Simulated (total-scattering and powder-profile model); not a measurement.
# Pair distribution function of Li₂Si₂O₅

Li₂Si₂O₅, orthorhombic, space group Ccc2 (No. 37); a = 5.807 Å, b = 14.582 Å and c = 4.773 Å. G(r) = 4πr(ρ(r) − ρ₀) was simulated for X-rays from the atoms' positions and thermal motion, cut at Q = 18 Å⁻¹ as a measurement would be.

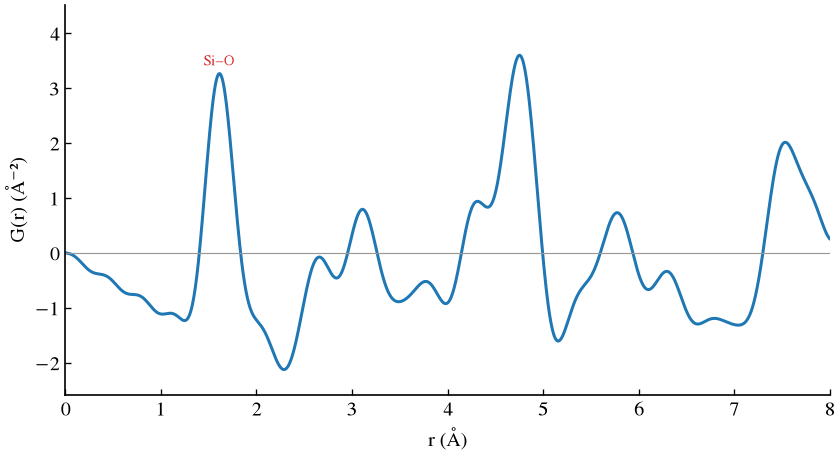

The first peak, at 1.61 Å, comes from Si–O pairs: in the structure Si has four O neighbours at 1.56 to 1.65 Å. Li–O pairs at 1.93 to 2.04 Å lie under the same peak or beside it. Next come Li–Li pairs at 2.45 Å. The crystal is a sphere 30 Å across. Pairs farther apart than that don't exist, so G(r) dies out towards it. With X-rays a pair counts by the product of its electrons: Si–Si weighs 22 times as much as Li–Li.

| pair | distance (Å) | neighbours per first atom |
| --- | --- | --- |
| Si–O | 1.56 to 1.65 | 4 |
| Li–O | 1.93 to 2.04 | 4 |
| Li–Li | 2.45 | 1 |
| O–O | 2.62 to 2.65 | 4.8 |
| Li–O | 2.82 | 1 |
| O–O | 2.89 | 0.4 |
| Li–Li | 2.93 to 2.97 | 4 |
